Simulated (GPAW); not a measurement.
# Near-edge structure at the Br K edge of HfBrN (Pmmn), part 2 of 2

What does one-electron theory with a core hole give for the Br K edge of HfBrN (Pmmn)?

GPAW 26.7.0; X-ray absorption from dipole matrix elements to empty bands, plane-wave PAW LDA.

So far. Step 2 (Ground state of the crystal): The mesh shows a gap of 1.92 eV, so the hole is first treated in a charged cell, without the excited electron.

## (4) Spectrum with FCH, Br atom 3

The holes are 5.4 Å apart. In GPAW the data set carries the hole's charge, so charge=0 means a charged cell and charge=-1 a neutral one. The excited electron is left out and a uniform background balances the charge. After the field has converged, empty bands are computed with the density fixed and the dipole matrix elements are summed.

The absorber has 2 Hf at 2.73 Å (bent, 81°, site symmetry mm2).

Contents of xas.py:

```python
import numpy as np
from ase import Atoms
from ase.parallel import parprint, paropen
from gpaw import GPAW, PW, FermiDirac, Mixer, MixerDif, setup_paths
from gpaw.test import gen
setup_paths.insert(0, '.')
gen('Br', name='fch1s', xcname='LDA', corehole=(1, 0, 1), write_xml=True)
from gpaw.mpi import world
world.barrier()

atoms = Atoms('Hf4Br4N4',
    cell=[[-3.5609, 4.1165, 0],
     [-3.5609, -4.1165, 0],
     [3.5609, 0, 8.644]],
    scaled_positions=[[0.2, 0.2, 0.9],
     [0.7, 0.7, 0.9],
     [0.3, 0.8, 0.1],
     [0.8, 0.3, 0.1],
     [0.33035, 0.33035, 0.6607],
     [0.83035, 0.83035, 0.6607],
     [0.16965, 0.66965, 0.3393],
     [0.66965, 0.16965, 0.3393],
     [0.0205, 0.0205, 0.041],
     [0.5205, 0.5205, 0.041],
     [0.4795, 0.9795, 0.959],
     [0.9795, 0.4795, 0.959]],
    pbc=True)
atoms.calc = calc = GPAW(legacy_gpaw=True, mode=PW(500, force_complex_dtype=True), xc='LDA', setups={4: 'fch1s'},
    kpts={'size': (3, 3, 3), 'gamma': True}, occupations=FermiDirac(0.02),
    charge=0, mixer=Mixer(0.1, 5, 50), maxiter=150,
    convergence={'density': 0.0001, 'eigenstates': 1e-6}, txt='scf.txt')
energy = atoms.get_potential_energy() + calc.get_reference_energy()
ef = calc.get_fermi_level()
out = dict(energy=energy, fermi=ef, forces=atoms.get_forces().tolist())
parprint(f'all-electron energy {energy:.4f} eV, Fermi level {ef:.4f} eV')
ev = np.array([[calc.get_eigenvalues(k, s) for k in range(len(calc.get_ibz_k_points()))] for s in range(calc.get_number_of_spins())])
out['homo'], out['lumo'], out['counts'] = ev[ev < ef].max(), ev[ev > ef].min(), sorted(set((ev < ef).sum((0, 2)).tolist()))
out['filled'] = (ev[:, 0] < ef).sum(1).tolist()

from ase.units import Ha
from gpaw.xas import dipole_matrix_elements
nb = int(calc.get_number_of_electrons() / 2) + 173
top, nb = nb, nb + 8 + nb // 12
nscf = calc.fixed_density(kpts={'size': (3, 3, 3), 'gamma': True}, nbands=nb,
    convergence={'bands': top, 'eigenstates': 1e-5}, maxiter=60, txt='nscf.txt')
cell = atoms.cell.array
ops = [cell.T @ U.T @ np.linalg.inv(cell.T) for U in nscf.wfs.kd.symmetry.op_scc]
filled = [48]  # bands filled in the ground state, by spin
E = np.arange(-6, 34, 0.1)
fwhm = np.interp(E, [4, 25], [2.52, 3.5])
Y, X, zero, highest = 0, 0, 1e9, 1e9
for spin in range(nscf.get_number_of_spins()):
    wfs = nscf.wfs
    A = dipole_matrix_elements(wfs.setups[4])
    eps = np.zeros((wfs.kd.nibzkpts, nb))
    d = np.zeros((3, A.shape[1], wfs.kd.nibzkpts, nb), complex)
    for kpt in wfs.kpt_u:
        if kpt.s == spin and 4 in kpt.P_ani:
            eps[kpt.k] = kpt.eps_n * Ha
            d[:, :, kpt.k] = (kpt.weight * wfs.nspins / 2) ** 0.5 * np.inner(A, kpt.P_ani[4])
    world.sum(eps)
    world.sum(d)
    T = np.einsum('amkn,bmkn->abkn', d, d.conj()).real
    T = sum(np.einsum('ai,ijkn,bj->abkn', R, T, R) for R in ops) / len(ops)
    empty = np.ones_like(eps, bool) & (np.arange(nb) >= filled[spin])
    zero, highest = min(zero, eps[empty].min()), min(highest, eps[:, top - 1].min())
    lines = [(eps, T, empty)] if spin == 0 else lines + [(eps, T, empty)]
for eps, T, empty in lines:
    f = np.einsum('aakn->akn', T).reshape(3, -1)
    x = eps.ravel() - zero
    w = np.interp(x, E, fwhm) / 2.35482
    g = np.exp(-0.5 * ((E[:, None] - x) / w) ** 2) / (w * (2 * np.pi) ** 0.5)
    Y = Y + (f * empty.ravel()) @ g.T
    X = X + (f * ~empty.ravel()) @ g.T
out.update(E=E.round(2).tolist(), xas=Y.tolist(), xes=X.tolist(), zero=zero, valid=highest - zero, nk=len(eps), nb=nb)
for i in range(0, len(E), 10):
    parprint(f'{E[i]:7.2f}', *(f'{v:10.3e}' for v in Y[:, i]))
import json
with paropen('out.json', 'w') as f:
    json.dump(out, f)
```

On the command line:

```
$ OMP_NUM_THREADS=1 mpirun -n 2 gpaw python xas.py
```

Numbers of over 12 decimals in the logs are rounded to 6 here.

Log:

```text
Input parameters:
  convergence: {density: 0.0001,
                eigenstates: 1e-06}
  kpts: {gamma: True,
         size: (3, 3, 3)}
  maxiter: 150
  mixer: {backend: pulay,
          beta: 0.1,
          method: separate,
          nmaxold: 5,
          weight: 50}
  mode: {ecut: 500.0,
         force_complex_dtype: True,
         name: pw}
  occupations: {fixmagmom: False,
                name: fermi-dirac,
                width: 0.02}
  setups: {4: fch1s}

Initialize ...

[... PAW data sets ...]

Reference energy: -1914199.616522  # eV

Spin-paired calculation

[... convergence settings ...]
Symmetries present (total): 4
  [... symmetry matrices ...]

27 k-points: 3 x 3 x 3 Monkhorst-Pack grid
8 k-points in the irreducible part of the Brillouin zone
       k-points in crystal coordinates                weights
   0:     0.00000000    0.00000000    0.00000000          1/27
   1:     0.00000000    0.00000000    0.33333333          2/27
   2:     0.33333333   -0.33333333    0.00000000          2/27
   3:     0.33333333   -0.33333333    0.33333333          4/27
   4:     0.33333333    0.00000000    0.00000000          8/27
   5:     0.33333333    0.00000000    0.33333333          4/27
   6:     0.33333333    0.33333333   -0.33333333          2/27
   7:     0.33333333    0.33333333    0.33333333          4/27

Wave functions: Plane wave expansion
  Cutoff energy: 500.000 eV
  Number of coefficients (min, max): 6396, 6450
  Pulay-stress correction: 0.000000 eV/Ang^3 (de/decut=0.000000)
  Using FFTW library
  Wavefunction extrapolation:
    Improved wavefunction reuse through dual PAW basis

Occupation numbers: Fermi-Dirac:
  width: 0.0200  # eV

Eigensolver
   Davidson(niter=2)

Densities:
  Coarse grid: 49*49*49 grid
  Fine grid: 98*98*98 grid
  Total Charge: 1.000000

Density mixing:
  Method: separate
  Backend: pulay
  Linear mixing parameter: 0.1
  old densities: 5
  Width of damping distribution: 1.1
  Damping of long wavelength oscillations: 50

[... Hamiltonian set-up ...]
Number of atoms: 12
Number of atomic orbitals: 84
Number of bands in calculation: 62
Number of valence electrons: 96
Bands to converge: occupied

... initialized

Initializing position-dependent things.

Density initialized from atomic densities
Creating initial wave functions:
  62 bands from LCAO basis set

              N

            NHf       Hf

        Br       Br

              Br

          HfBr

        N        N
       Hf

Atomic positions and initial magnetic moments

Positions:
   0 Hf     1.780450    0.000000    7.779600    ( 0.0000,  0.0000,  0.0000)
   1 Hf    -1.780450   -0.000000    7.779600    ( 0.0000,  0.0000,  0.0000)
   2 Hf    -3.560900   -2.058250    0.864400    ( 0.0000,  0.0000,  0.0000)
   3 Hf    -3.560900    2.058250    0.864400    ( 0.0000,  0.0000,  0.0000)
   4 Br    -0.000000   -0.000000    5.711091    ( 0.0000,  0.0000,  0.0000)
   5 Br    -3.560900    0.000000    5.711091    ( 0.0000,  0.0000,  0.0000)
   6 Br    -1.780450   -2.058250    2.932909    ( 0.0000,  0.0000,  0.0000)
   7 Br    -1.780450    2.058250    2.932909    ( 0.0000,  0.0000,  0.0000)
   8 N      0.000000    0.000000    0.354404    ( 0.0000,  0.0000,  0.0000)
   9 N     -3.560900    0.000000    0.354404    ( 0.0000,  0.0000,  0.0000)
  10 N     -1.780450   -2.058250    8.289596    ( 0.0000,  0.0000,  0.0000)
  11 N     -1.780450    2.058250    8.289596    ( 0.0000,  0.0000,  0.0000)

Unit cell:
           periodic     x           y           z      points  spacing
  1. axis:    yes   -3.560900    4.116500    0.000000    49     0.1049
  2. axis:    yes   -3.560900   -4.116500    0.000000    49     0.1049
  3. axis:    yes    3.560900    0.000000    8.644000    49     0.1764

  Lengths:   5.442939   5.442939   9.348730
  Angles:  104.429684 104.429684  98.278359

Effective grid spacing dv^(1/3) = 0.1291

iter:   1  -124.449240
iter:   2  -117.663918   -0.50  -0.92
iter:   3  -111.935305   +0.22  -1.03
iter:   4  -112.271067   -1.37  -1.42
iter:   5  -112.339023   -1.69  -1.41
iter:   6  -112.449624   -0.47  -1.57
iter:   7  -111.890525   -1.93  -1.74
iter:   8  -111.881239   -2.95  -2.14
iter:   9  -111.850642c  -2.50  -2.31
iter:  10  -111.848659c  -2.45  -2.67
iter:  11  -111.848765c  -3.84  -2.98
iter:  12  -111.848213c  -3.90  -3.10
iter:  13  -111.848351c  -4.09  -3.41
iter:  14  -111.848222c  -5.28  -3.42
iter:  15  -111.848215c  -6.14c -3.62
iter:  16  -111.848207c  -6.76c -3.76
iter:  17  -111.848201c  -6.44c -3.97
iter:  18  -111.848202c  -6.34c -4.53c

Converged after 18 iterations.

Dipole moment: (0.586323, -0.000000, 0.100267) |e|*Ang

Energy contributions relative to reference atoms: (reference = -1914199.616522)

Kinetic:        +35.705070
Potential:      -63.745559
External:        +0.000000
XC:             -82.126800
Entropy (-ST):   -0.000000
Local:           -1.680913
SIC:             +0.000000
--------------------------
Free energy:   -111.848202
Extrapolated:  -111.848202

Showing only first 2 kpts
 Kpt  Band  Eigenvalues  Occupancy
  0    46      3.75187    2.00000
  0    47      4.42344    2.00000
  0    48      6.32171    0.00000
  0    49      6.75237    0.00000

  1    46      3.69719    2.00000
  1    47      4.41768    2.00000
  1    48      6.32189    0.00000
[...]
Fermi level: 5.46814

Gap: 1.898 eV
Transition (v -> c):
  (s=0, k=0, n=47, [0.00, 0.00, 0.00]) -> (s=0, k=0, n=48, [0.00, 0.00, 0.00])
No difference between direct/indirect transitions

Forces in eV/Ang:
  0 Hf    1.57190    0.00000    2.19265
  1 Hf   -1.57190    0.00000    2.19265
  2 Hf    0.00000    0.01970    0.05167
  3 Hf   -0.00000   -0.01970    0.05167
  4 Br    0.00000    0.00000   -1.45401
  5 Br    0.00000    0.00000    0.08536
  6 Br    0.00000    0.00000   -0.36257
  7 Br    0.00000    0.00000   -0.36257
  8 N     0.00000    0.00000   -1.17043
  9 N     0.00000    0.00000   -1.36613
 10 N    -0.00000    0.00000    0.07198
 11 N     0.00000    0.00000    0.07198
Scalar-relativistic atomic LDA calculation for Br (Bromine, Z=35)
Core hole in 1s state (1s occupation: 1.0)
600 radial gridpoints.
|------------------------------------------------|
|------------------------------------------------|
[... the atom generator's iteration count ...]

Energy contributions:
-------------------------
Kinetic:    +2142.845069
XC:           -78.741202
Potential:  -4170.324093
-------------------------
Total:      -2106.220226

state      eigenvalue         ekin         rmax
-----------------------------------------------
1s^1.0 :  -504.170781   631.991389        0.028
2s^2.0 :   -67.574086   127.413459        0.157
2p^6.0 :   -60.843510   125.515303        0.124
3s^2.0 :    -9.910673    31.007859        0.473
3p^6.0 :    -7.587449    28.723880        0.464
3d^10.0:    -3.468290    23.941289        0.409
4s^2.0 :    -1.234373     5.187207        1.337
4p^5.0 :    -0.725380     3.757730        1.514
-----------------------------------------------
(units: Bohr and Hartree)

Generating PAW setup
Kinetic energy of the core from tauc = 2139.106662
Cutoffs:
rc(s)=2.100
rc(p)=2.100
rc(d)=2.100
rc(vbar)=1.890
rc(comp)=2.100
rc(nct)=2.100

Kinetic energy of the core states: 2113.682007
Charge: 1.0
Core electrons: 27.0
Valence electrons: 7.0
Pseudo-core charge: 0.189290
Shape function alpha=2.268
Pseudo-electron charge 7.686108
state    eigenvalue         norm
--------------------------------
4s(2) :    -1.234373     1.291463
*s    :    -0.234373
4p(5) :    -0.725380     0.982779
*p    :     0.274620
*d    :     0.000000
--------------------------------

Diagonalizing with gridspacing h=0.050

state   all-electron     PAW
-------------------------------
4s:      -1.234373    -1.234982
4p:      -0.725380    -0.725911
*d:                   -0.138078
*f:                   -0.016818
-------------------------------
<dir> UserWarning: Initial realspace grid (30,30,49) inconsistent with symmetries.
  warnings.warn(
<dir> UserWarning: Using symmetrized grid: (49,49,49).

  warnings.warn('Using symmetrized grid: ({},{},{}).\n'.format(*N_c))
<dir> UserWarning: Initial realspace grid (30,30,49) inconsistent with symmetries.
  warnings.warn(
<dir> UserWarning: Using symmetrized grid: (49,49,49).

  warnings.warn('Using symmetrized grid: ({},{},{}).\n'.format(*N_c))
all-electron energy -1914311.4647 eV, Fermi level 5.4681 eV
[...]
31.00  5.752e-08  6.257e-08  7.035e-08
  32.00  6.173e-08  6.671e-08  6.557e-08
  33.00  7.178e-08  6.788e-08  6.521e-08
```

It took 6 min on 2 MPI ranks of Arm Neoverse V2, shared host; peak memory 0.68 GiB; 12 min of CPU time.

The Br K spectrum, Br atom 3, full core hole (charged cell) (energy from the lowest empty level; intensity scaled to a mean of 1 over the first 20 eV; polarised curves are means over the symmetry-equivalent atoms):

```csv
E (eV),isotropic,ε ∥ x,ε ∥ y,ε ∥ z
-2.0,0.02,0.03,0.01,0.01
-0.5,0.26,0.40,0.23,0.15
1.0,0.84,1.08,0.77,0.65
2.5,0.96,0.96,0.69,1.23
4.0,1.02,0.94,0.62,1.50
5.5,1.24,1.23,0.95,1.53
7.0,1.55,1.73,1.18,1.75
8.5,1.44,1.74,1.16,1.40
10.0,0.81,0.89,0.80,0.75
11.5,0.61,0.56,0.64,0.62
13.0,0.74,0.69,0.85,0.67
14.5,0.85,0.77,1.09,0.68
16.0,0.87,0.71,1.19,0.70
17.5,0.96,0.79,1.29,0.79
19.0,1.17,1.13,1.34,1.05
20.5,1.33,1.37,1.31,1.30
22.0,1.13,1.17,1.04,1.17
23.5,0.95,0.92,0.87,1.05
25.0,1.19,1.16,1.13,1.28
26.5,1.46,1.54,1.39,1.46
28.0,1.32,1.42,1.15,1.38
29.5,1.03,1.02,0.88,1.20
31.0,0.92,0.83,0.90,1.01
```

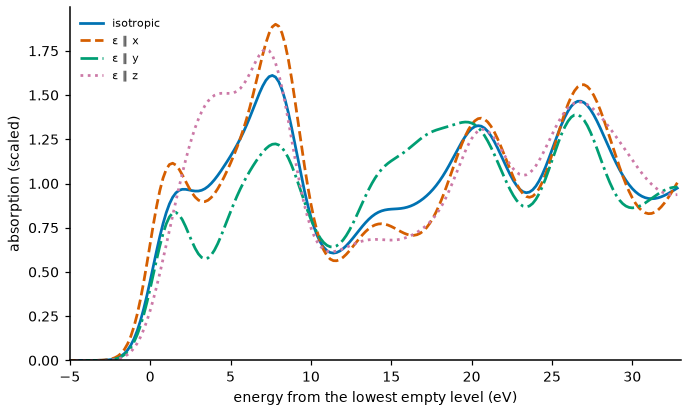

The Br K edge, Br atom 3, full core hole (charged cell): main maxima at 7.6, 20.4 and 26.8 eV.

Main maxima below 30 eV (height): 7.6 eV (1.61), 20.4 eV (1.33) and 26.8 eV (1.47). A K edge sees empty p states on the absorber.

The energy difference (zero at 13491 eV) isn't read as a photon energy: for so heavy an absorber the terms left out (the hole's spin, the functional's error) amount to tens of eV or more.

## (5) Results

| Quantity | Value |
| --- | --- |
| absorber and edge | Br K, atom 3 of the ground-state input (counted from 1) |
| surroundings | 2 Hf at 2.73 Å (bent, 81°, site symmetry mm2) |
| highest intensity below 24 eV | 7.6 eV above the zero, height 1.61 |

In words: The Br K edge of atom 3, with 2 Hf at 2.73 Å (bent, 81°, site symmetry mm2), has its highest intensity of the first 24 eV at 7.6 eV above the zero, 1.6 times the mean level of the first 20 eV (Gaussian full width 2.52 eV up to 4 eV, rising linearly to 3.5 eV at 25 eV). At the Br K edge of atom 3 polarisation matters most near 3.8 eV, where the curves differ by 0.9 on this scale. The script folds with a Gaussian, whereas the core hole's own line is a Lorentzian, so the onset is too steep and the first peak too high. The holes are only 5.4 Å apart, so the shape is probably not converged with cell size; no larger cell was run here. The mesh is coarse (0.41 Å⁻¹ between points), so small maxima may be mesh ripples. Lifetime broadening is put in by hand, and intensities beyond about 20 eV depend on it and on the partial waves. The structure is a published determination, not relaxed.

[Banner, clock and machine lines of the logs are left out without a mark of their own.]

[Logs are printed without paths, hosts, clocks, repeated set-up lines and the standing remarks that a program may print on its own settings, such as how far it seeks lower states.]

[Hosts, paths, dates, database ids (printed as entryN), source tags and the programs' standing remarks are cut or masked in the printed files.]

[Lists of maxima count a maximum above −3 eV only where it reaches 4 % of the highest in the window and stands out from its surroundings by 2 % of it (1.5 % where it reaches 55 %); shoulders and weaker maxima are passed over, and of the rest the first, up to two pre-edge ones and the few strongest are named.]
